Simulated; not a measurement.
## Single-point calculation of RuBr3 (charge −1)

System: RuBr3, charge −1.
Method: RKS r2SCAN-D4/def2-TZVPD.

The geometry comes from this level: r2SCAN-D4/def2-SVP.

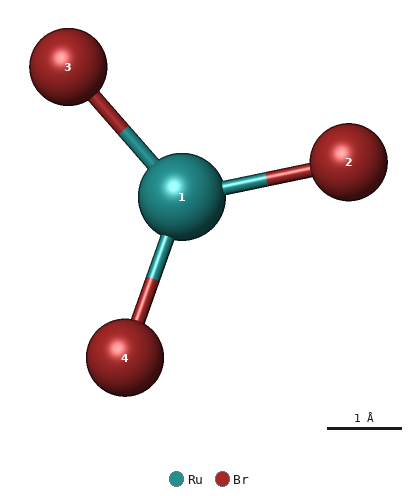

The structure as given in the input (ball-and-stick view, seen on its broad side; atoms are numbered from 1 in the order of the input). Sticks mark near contacts. Bond lengths as drawn: Br–Ru 2.35 Å.

**Input**
```yaml
crystal:
  periodic: [false, false, false]
  atoms:
    - {symbol: Ru, position_ang: [0.127103, 0.045514, -0.146638]}
    - {symbol: Br, position_ang: [1.066877, -2.040393, 0.378183]}
    - {symbol: Br, position_ang: [0.628377, 1.886185, 1.220936]}
    - {symbol: Br, position_ang: [-1.822356, 0.108694, -1.452481]}
basis:
  gaussian: {orbitals: def2-TZVPD, initial_orbitals: start.molden}
total_charge: -1
hamiltonian: {xc: r2scan, dispersion: d4}
scf: {omitted_lower_state_checks: [starts]}
output: {orbitals: {seedname: orbitals}}
```

Machine: 4 threads of Arm Neoverse V1, 23 GiB of memory available, shared host.

Run as:
```bash
dft run in.yaml --threads 4 --pin off --events-out ev --progress --plain --max-ram 4787MiB
```

**What the program printed**
```
Functional definition: r2SCAN
  name "r2SCAN"
  cite "Furness, Kaplan, Ning, Perdew & Sun, J. Phys. Chem. Lett. 11, 8208 (2020) doi:10.1021/acs.jpclett.0c02405"
  cite "Furness, Kaplan, Ning, Perdew & Sun, J. Phys. Chem. Lett. 11, 9248 (2020) doi:10.1021/acs.jpclett.0c03077"
  parent r2scan
  parameter k0 = 0.174
  parameter k1 = 0.065
  parameter a1 = 4.9479
  exchange = r2scan_x(k0 = k0, k1 = k1, a1 = a1)
  correlation = r2scan_c
these checks for a lower state are left out or cut short: starts
1614 factors; their error is unknown
mean field evaluation 1: about -212726.1875 eV, gradient 1.1e1 eV
mean field evaluation 2: about -212726.2807 eV, gradient 1.8e-1 eV
mean field evaluation 4: about -212726.2648 eV, gradient 1.2e-3 eV
mean field -212726.26478787 eV, -7817.5460399131 hartree, gradient 1.3e-5 eV, S^2 0.000000; 0 other end points of the search recorded, 0 dependent functions left out
reference -212726.26481068 eV, -7817.5460407513 hartree; 61, 61 occupied and 150, 150 virtual orbitals, 1614 factors
Total energy: -212726.30668031 eV, -7817.5475794320 hartree
Checks for a lower state left out: starts
```

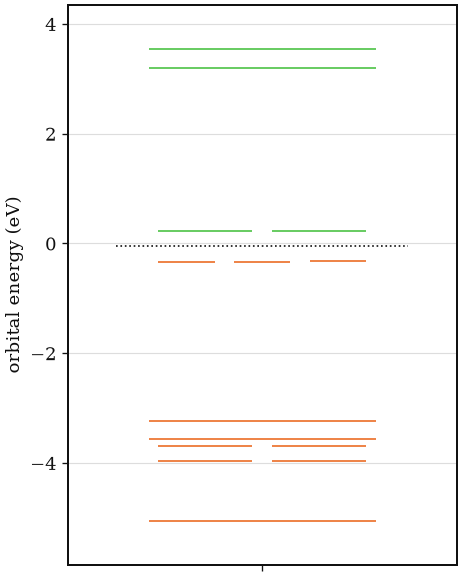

Orbital energies near the frontier; the dotted line parts filled from empty levels, and levels within 0.02 eV of each other stand side by side. Highest filled −0.32 eV, lowest empty 0.23 eV, 0.55 eV apart.

**Summary**

| quantity | value |
| --- | --- |
| outcome | converged |
| total energy | −212726.3067 eV |
| mean-field energy | −212726.2648 eV |
| dispersion energy | −0.0419 eV |
| SCF solution under orbital rotations | stable |
| HOMO | −0.32 eV |
| LUMO | 0.23 eV |
| wall time | 7.5 s (CPU time 27 s) |
| peak memory | 0.39 GiB |
